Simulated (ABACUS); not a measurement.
# SrO: band-structure run

System: SrO (2 atoms in the cell).
Method: Kohn-Sham DFT of a periodic cell, M06-L, SG15 ONCV 1.2 PBE, no spin polarisation (ABACUS 3.10.1).

The structure derives from an entry of the Crystallography Open Database. It belongs to a series of runs on one base structure; here: bands on the converged density.

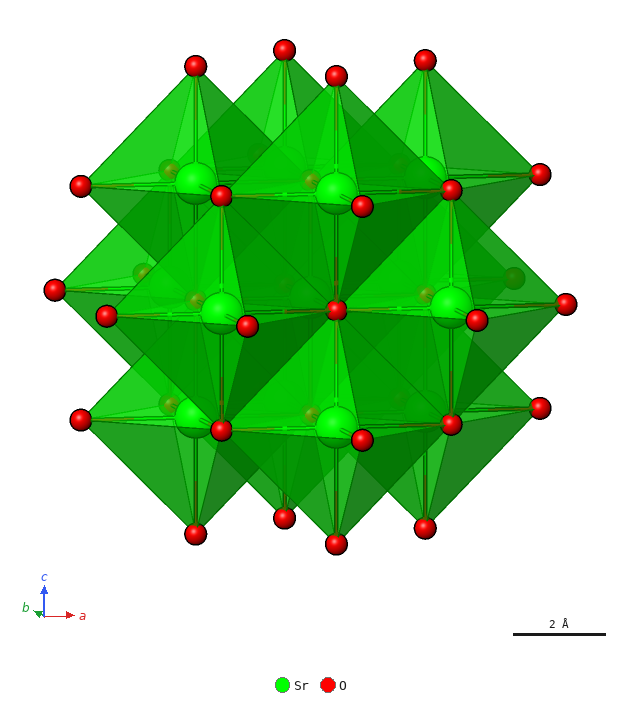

Fig. 1: The input geometry (polyhedral view of the cell 4 times as large as that of the calculation, set on its symmetry axes, seen slightly off an axis; polyhedra are completed across the faces of the cell).

### The input
```
INPUT_PARAMETERS
suffix              SrO
calculation         nscf
basis_type          pw
pseudo_dir          ./
symmetry            -1
dft_functional      MGGA_X_M06_L+MGGA_C_M06_L
ecutwfc             97.0
pseudo_rcut         10
nspin               1
nbands              18
ks_solver           dav
smearing_method     fd
smearing_sigma      0.00367493
scf_thr             1e-08
scf_nmax            100
mixing_type         broyden
mixing_beta         0.7
mixing_tau          1
init_chg            file
pw_diag_thr         1e-07
out_band            1
kpar                4
```

### File STRU
```
ATOMIC_SPECIES
Sr 87.6200 Sr_ONCV_PBE-1.2.upf
O 15.9990 O_ONCV_PBE-1.2.upf

LATTICE_CONSTANT
1.8897261246

LATTICE_VECTORS
-2.5663000000 0.0000000000 2.5663000000
0.0000000000 2.5663000000 2.5663000000
-2.5663000000 2.5663000000 0.0000000000

ATOMIC_POSITIONS
Direct

Sr
0.0
1
0.5000000000 0.5000000000 0.5000000000 1 1 1

O
0.0
1
0.0000000000 0.0000000000 0.0000000000 1 1 1
```

### File KPT
```
K_POINTS
12
Line
0.00000000 0.00000000 0.00000000 10 // G
0.50000000 0.00000000 0.50000000 10 // X
0.50000000 0.25000000 0.75000000 10 // W
0.37500000 0.37500000 0.75000000 10 // K
0.00000000 0.00000000 0.00000000 10 // G
0.50000000 0.50000000 0.50000000 10 // L
0.62500000 0.25000000 0.62500000 10 // U
0.50000000 0.25000000 0.75000000 10 // W
0.50000000 0.50000000 0.50000000 10 // L
0.37500000 0.37500000 0.75000000 1 // K
0.62500000 0.25000000 0.62500000 10 // U
0.50000000 0.00000000 0.50000000 1 // X
```

Launch command:
```bash
OMP_NUM_THREADS=1 mpirun -np 4 abacus > log
```

### Log
```
ABACUS v3.10.1

               Atomic-orbital Based Ab-initio Computation at UStc

 ------------------------------------------------------------------------------------

 READING GENERAL INFORMATION
                           global_out_dir = OUT.SrO/
                           global_in_card = INPUT
                               pseudo_dir = ./
                              orbital_dir =
                                    DSIZE = 4
                                    GSIZE = 1

 READING UNITCELL INFORMATION
                                    ntype = 2
                  lattice constant (Bohr) = 1.88973
              lattice constant (Angstrom) = 1

 READING ATOM TYPE 1
                               atom label = Sr
                      L=0, number of zeta = 1
                      L=1, number of zeta = 1
                      L=2, number of zeta = 1
             number of atom for this type = 1

 READING ATOM TYPE 2
                               atom label = O
                      L=0, number of zeta = 1
                      L=1, number of zeta = 1
                      L=2, number of zeta = 1
             number of atom for this type = 1

                        TOTAL ATOM NUMBER = 2
DIRECT COORDINATES
    atom                   x                   y                   z     mag                  vx                  vy                  vz
taud_Sr1            0.5000000000        0.5000000000        0.5000000000  0.0000        0.0000000000        0.0000000000        0.0000000000
taud_O1            0.0000000000        0.0000000000        0.0000000000  0.0000        0.0000000000        0.0000000000        0.0000000000

                          Volume (Bohr^3) = 228.112
                             Volume (A^3) = 33.8027

 Lattice vectors: (Cartesian coordinate: in unit of a_0)
              -2.5663                  +0             +2.5663
                   +0             +2.5663             +2.5663
              -2.5663             +2.5663                  +0
 Reciprocal vectors: (Cartesian coordinate: in unit of 2 pi/a_0)
            -0.194833           -0.194833           +0.194833
            +0.194833           +0.194833           +0.194833
            -0.194833           +0.194833           -0.194833
 The esolver type has been set to : ksdft_pw

                PAO radial cut off (Bohr) = 10

 Read in pseudopotential file is Sr_ONCV_PBE-1.2.upf
                     pseudopotential type = NC
          exchange-correlation functional = PBE
                 nonlocal core correction = 0
                        valence electrons = 10
                                     lmax = 2
                           number of zeta = 0
                     number of projectors = 6
                           L of projector = 0
                           L of projector = 0
                           L of projector = 1
                           L of projector = 1
                           L of projector = 2
                           L of projector = 2
 XC functional updated to : MGGA_X_M06_L+MGGA_C_M06_L
          exchange-correlation functional = MGGA_X_M06_L+MGGA_C_M06_L
                PAO radial cut off (Bohr) = 10

 Read in pseudopotential file is O_ONCV_PBE-1.2.upf
                     pseudopotential type = NC
          exchange-correlation functional = PBE
                 nonlocal core correction = 0
                        valence electrons = 6
                                     lmax = 1
                           number of zeta = 0
                     number of projectors = 4
                           L of projector = 0
                           L of projector = 0
                           L of projector = 1
                           L of projector = 1
 XC functional updated to : MGGA_X_M06_L+MGGA_C_M06_L
          exchange-correlation functional = MGGA_X_M06_L+MGGA_C_M06_L
     initial pseudo atomic orbital number = 0

 SETUP THE ELECTRONS NUMBER
            electron number of element Sr = 10
      total electron number of element Sr = 10
             electron number of element O = 6
       total electron number of element O = 6
            AUTOSET number of electrons:  = 16
                           occupied bands = 8
                                   NBANDS = 18
                                   NLOCAL = 18

%%%%%%%%%%%%%%%%%%%%%%%%%%%%%%%%%%%%%%%%%%%%%%%%%%%%%%%%%%%%%%%%%%%%%%%%%%%%%%%%%%%%%%%%%%%%%%%%%%%%%%%%%%
 Warning: the number of valence electrons in pseudopotential > 2 for Sr: [Kr] 5s2
 Pseudopotentials with additional electrons can yield (more) accurate outcomes, but may be less efficient.
 If you're confident that your chosen pseudopotential is appropriate, you can safely ignore this warning.
%%%%%%%%%%%%%%%%%%%%%%%%%%%%%%%%%%%%%%%%%%%%%%%%%%%%%%%%%%%%%%%%%%%%%%%%%%%%%%%%%%%%%%%%%%%%%%%%%%%%%%%%%%

 SETUP THE PLANE WAVE BASIS
 energy cutoff for charge/potential (unit:Ry) = 388
            fft grid for charge/potential = [ 45, 45, 45 ]
                        fft grid division = [ 1, 1, 1 ]
        big fft grid for charge/potential = [ 45, 45, 45 ]
                                     nbxx = 91125
                                     nrxx = 91125

 SETUP PLANE WAVES FOR CHARGE/POTENTIAL
                    number of plane waves = 29603
                         number of sticks = 1261

 PARALLEL PW FOR CHARGE/POTENTIAL
     PROC   COLUMNS(POT)             PW
        1           1261          29603
 --------------- sum -------------------
        1           1261          29603
                            number of |g| = 311
                                  max |g| = 35.037
                                  min |g| = 0

----------- Double Check Mixing Parameters Begin ------------
mixing_type: broyden
mixing_beta: 0.7
mixing_gg0: 1
mixing_gg0_min: 0.1
mixing_ndim: 8
----------- Double Check Mixing Parameters End ------------

 SETUP K-POINTS
                                    nspin = 1
                                   nkstot = 102
K-POINTS DIRECT COORDINATES
 KPOINTS    DIRECT_X    DIRECT_Y    DIRECT_Z  WEIGHT
       1  0.00000000  0.00000000  0.00000000  1.0000
       2  0.05000000  0.00000000  0.05000000  1.0000
       3  0.10000000  0.00000000  0.10000000  1.0000
       4  0.15000000  0.00000000  0.15000000  1.0000
       5  0.20000000  0.00000000  0.20000000  1.0000
       6  0.25000000  0.00000000  0.25000000  1.0000
       7  0.30000000  0.00000000  0.30000000  1.0000
       8  0.35000000  0.00000000  0.35000000  1.0000
       9  0.40000000  0.00000000  0.40000000  1.0000
      10  0.45000000  0.00000000  0.45000000  1.0000
      11  0.50000000  0.00000000  0.50000000  1.0000
      12  0.50000000  0.02500000  0.52500000  1.0000
      13  0.50000000  0.05000000  0.55000000  1.0000
      14  0.50000000  0.07500000  0.57500000  1.0000
      15  0.50000000  0.10000000  0.60000000  1.0000
      16  0.50000000  0.12500000  0.62500000  1.0000
      17  0.50000000  0.15000000  0.65000000  1.0000
      18  0.50000000  0.17500000  0.67500000  1.0000
      19  0.50000000  0.20000000  0.70000000  1.0000
      20  0.50000000  0.22500000  0.72500000  1.0000
      21  0.50000000  0.25000000  0.75000000  1.0000
      22  0.48750000  0.26250000  0.75000000  1.0000
      23  0.47500000  0.27500000  0.75000000  1.0000
      24  0.46250000  0.28750000  0.75000000  1.0000
      25  0.45000000  0.30000000  0.75000000  1.0000
      26  0.43750000  0.31250000  0.75000000  1.0000
      27  0.42500000  0.32500000  0.75000000  1.0000
      28  0.41250000  0.33750000  0.75000000  1.0000
      29  0.40000000  0.35000000  0.75000000  1.0000
      30  0.38750000  0.36250000  0.75000000  1.0000
[... 72 further k points ...]

           k-point number in this process = 26
       minimum distributed K point number = 25

[... K-POINTS CARTESIAN COORDINATES: 26 rows ...]

[... K-POINTS DIRECT COORDINATES: 26 rows ...]

 SETUP PLANE WAVES FOR WAVE FUNCTIONS
     energy cutoff for wavefunc (unit:Ry) = 97
              fft grid for wave functions = [ 45, 45, 45 ]
                    number of plane waves = 4573
                         number of sticks = 361

 PARALLEL PW FOR WAVE FUNCTIONS
     PROC   COLUMNS(POT)             PW
        1            361           4573
 --------------- sum -------------------
        1            361           4573

 SETUP NONLOCAL PSEUDOPOTENTIALS IN PLANE WAVE BASIS
 Sr non-local projectors:
 projector 1 L=0
 projector 2 L=0
 projector 3 L=1
 projector 4 L=1
 projector 5 L=2
 projector 6 L=2
 O non-local projectors:
 projector 1 L=0
 projector 2 L=0
 projector 3 L=1
 projector 4 L=1
      TOTAL NUMBER OF NONLOCAL PROJECTORS = 26

 Init Non-Local PseudoPotential table :
 Init Non-Local-Pseudopotential done.

                                     npwx = 3703

 -------------------------------------------
 NONSELF-CONSISTENT
 -------------------------------------------
                                 init_chg = file
 try to read charge from file
 Read in the charge density: OUT.SrO//SrO-CHARGE-DENSITY.restart
 try to read kinetic energy density from file
 Read in the kinetic energy density: OUT.SrO//SrO-TAU-DENSITY.restart

 PW ALGORITHM --------------- ION=   1  ELEC=   1--------------------------------
 k(1/102) Iter steps (avg)=21 threshold=1e-07
 k(2/102) Iter steps (avg)=20 threshold=1e-07
 k(3/102) Iter steps (avg)=18 threshold=1e-07
 k(4/102) Iter steps (avg)=17 threshold=1e-07
 k(5/102) Iter steps (avg)=15 threshold=1e-07
 k(6/102) Iter steps (avg)=15 threshold=1e-07
 k(7/102) Iter steps (avg)=14 threshold=1e-07
 k(8/102) Iter steps (avg)=14 threshold=1e-07
 k(9/102) Iter steps (avg)=17 threshold=1e-07
 k(10/102) Iter steps (avg)=19 threshold=1e-07
 k(11/102) Iter steps (avg)=22 threshold=1e-07
 k(12/102) Iter steps (avg)=21 threshold=1e-07
 k(13/102) Iter steps (avg)=21 threshold=1e-07
 k(14/102) Iter steps (avg)=22 threshold=1e-07
 k(15/102) Iter steps (avg)=22 threshold=1e-07
 k(16/102) Iter steps (avg)=23 threshold=1e-07
 k(17/102) Iter steps (avg)=22 threshold=1e-07
 k(18/102) Iter steps (avg)=21 threshold=1e-07
 k(19/102) Iter steps (avg)=22 threshold=1e-07
 k(20/102) Iter steps (avg)=22 threshold=1e-07
 k(21/102) Iter steps (avg)=17 threshold=1e-07
 k(22/102) Iter steps (avg)=23 threshold=1e-07
 k(23/102) Iter steps (avg)=22 threshold=1e-07
 k(24/102) Iter steps (avg)=21 threshold=1e-07
 k(25/102) Iter steps (avg)=19 threshold=1e-07
 k(26/102) Iter steps (avg)=19 threshold=1e-07
[... levels at 26 k points of this process ...]

 Density error is 0.00000000000
                          Error Threshold = 1.00000000000e-07
----------------------------------------------------------
     Energy           Rydberg                 eV
----------------------------------------------------------
 E_KohnSham     -94.5232018925       -1286.0541389420
 E_KS(sigma->0) -94.5232018925       -1286.0541389420
 E_Harris       -94.5232018925       -1286.0541389420
 E_band         -4.9519913991        -67.3752994753
 E_one_elec     -18.0469808238       -245.5417709011
 E_Hartree      17.3621739745        236.2244957208
 E_xc           -16.0682137689       -218.6192639396
 E_Ewald        -77.7701812742       -1058.1175998222
 E_entropy(-TS) -0.0000000000        -0.0000000000
 E_descf        0.0000000000         0.0000000000
 E_exx          0.0000000000         0.0000000000
 E_Fermi        0.7083823614         9.6380364776
----------------------------------------------------------

 charge density convergence is achieved
 final etot is -1286.0541389 eV
 EFERMI = 9.6380364776 eV

 STATE ENERGY(eV) AND OCCUPATIONS    NSPIN == 1
 1/26 kpoint (Cartesian) = 0.0000 0.0000 0.0000 (3695 pws)
       1       -25.4177      0.0196078
       2       -8.79501      0.0196078
       3       -6.49805      0.0196078
       4       -6.49805      0.0196078
       5       -6.49805      0.0196078
       6        7.69118      0.0196078
       7        7.69118      0.0196078
       8        7.69118      0.0196078
       9        11.4348    4.85291e-18
      10        14.2953    6.91151e-43
      11        14.2953    6.91151e-43
      12        14.2953    6.91151e-43
      13        16.9311    8.82861e-66
      14        16.9311    8.82861e-66
      15        18.7742    8.64647e-82
      16        32.0050        0.00000
      17        32.0050        0.00000
      18        32.0050        0.00000

 2/26 kpoint (Cartesian) = -0.019483 0.0000 0.0000 (3703 pws)
       1       -25.4132      0.0196078
       2       -8.83778      0.0196078
       3       -6.50716      0.0196078
       4       -6.50716      0.0196078
       5       -6.45595      0.0196078
       6        7.52628      0.0196078
       7        7.67815      0.0196078
       8        7.67815      0.0196078
       9        11.6004    1.76734e-19
      10        14.1052    3.09767e-41
      11        14.4059    7.57469e-44
      12        14.4059    7.57469e-44
      13        16.9670    4.30619e-66
      14        17.0669    5.83363e-67
      15        19.0611    2.78524e-84
      16        31.6972        0.00000
      17        31.6972        0.00000
      18        31.7711        0.00000

 3/26 kpoint (Cartesian) = -0.038967 0.0000 0.0000 (3683 pws)
       1       -25.4003      0.0196078
       2       -8.94404      0.0196078
       3       -6.53354      0.0196078
       4       -6.53354      0.0196078
       5       -6.35831      0.0196078
       6        7.14705      0.0196078
       7        7.64475      0.0196078
       8        7.64475      0.0196078
       9        12.0028    5.65327e-23
      10        13.6456    3.04285e-37
      11        14.7266    1.23996e-46
      12        14.7266    1.23996e-46
      13        17.0732    5.14622e-67
      14        17.4378    3.50193e-70
      15        19.8096        0.00000
      16        30.8204        0.00000
      17        30.8204        0.00000
      18        31.1451        0.00000

 4/26 kpoint (Cartesian) = -0.058450 0.0000 0.0000 (3667 pws)
       1       -25.3803      0.0196078
       2       -9.06807      0.0196078
       3       -6.57449      0.0196078
       4       -6.57449      0.0196078
       5       -6.26810      0.0196078
       6        6.74950      0.0196078
       7        7.60448      0.0196078
       8        7.60448      0.0196078
       9        12.5030    2.55889e-27
      10        13.0881    2.11574e-32
      11        15.2283    5.44461e-51
      12        15.2283    5.44461e-51
      13        17.2450    1.65479e-68
      14        17.9356    1.66339e-74
      15        20.8431        0.00000
      16        29.6839        0.00000
      17        29.6839        0.00000
      18        30.2044        0.00000

 5/26 kpoint (Cartesian) = -0.077933 0.0000 0.0000 (3651 pws)
       1       -25.3552      0.0196078
       2       -9.16888      0.0196078
       3       -6.62584      0.0196078
       4       -6.62584      0.0196078
       5       -6.24569      0.0196078
       6        6.46839      0.0196078
       7        7.57127      0.0196078
       8        7.57127      0.0196078
       9        12.5343    1.36621e-27
      10        13.0380    5.76830e-32
      11        15.8696    1.46326e-56
      12        15.8696    1.46326e-56
      13        17.4741    1.69665e-70
      14        18.3997    1.54605e-78
      15        22.0505        0.00000
      16        28.5255        0.00000
      17        28.5255        0.00000
      18        28.9245        0.00000

 6/26 kpoint (Cartesian) = -0.097417 0.0000 0.0000 (3655 pws)
       1       -25.3276      0.0196078
       2       -9.21948      0.0196078
       3       -6.68244      0.0196078
       4       -6.68244      0.0196078
       5       -6.32764      0.0196078
       6        6.36667      0.0196078
       7        7.55392      0.0196078
       8        7.55392      0.0196078
       9        12.0324    3.12678e-23
      10        13.5964    8.13686e-37
      11        16.6016    6.41828e-63
      12        16.6016    6.41828e-63
      13        17.7468    7.24820e-73
      14        18.6715    6.73720e-81
      15        23.3668        0.00000
      16        27.4270        0.00000
      17        27.4489        0.00000
      18        27.4489        0.00000

[... levels at 20 further k points ...]

 --------------------------------------------
 !FINAL_ETOT_IS -1286.054138942043 eV
 --------------------------------------------

 Output bands in file: OUT.SrO/BANDS_1.dat
```

### Results in brief

```tsv
quantity	value
outcome	converged
space group (tolerance 0.01 Å)	Fm-3m (225)
electrons treated	16
Fermi energy of the self-consistent step	9.596 eV
gap on the band path	3.13 eV
hardware	4 threads of AMD EPYC (Zen 5), 16 GiB of memory available, shared host
wall time	19 s (CPU time 76 s)
peak memory	0.48 GiB
```
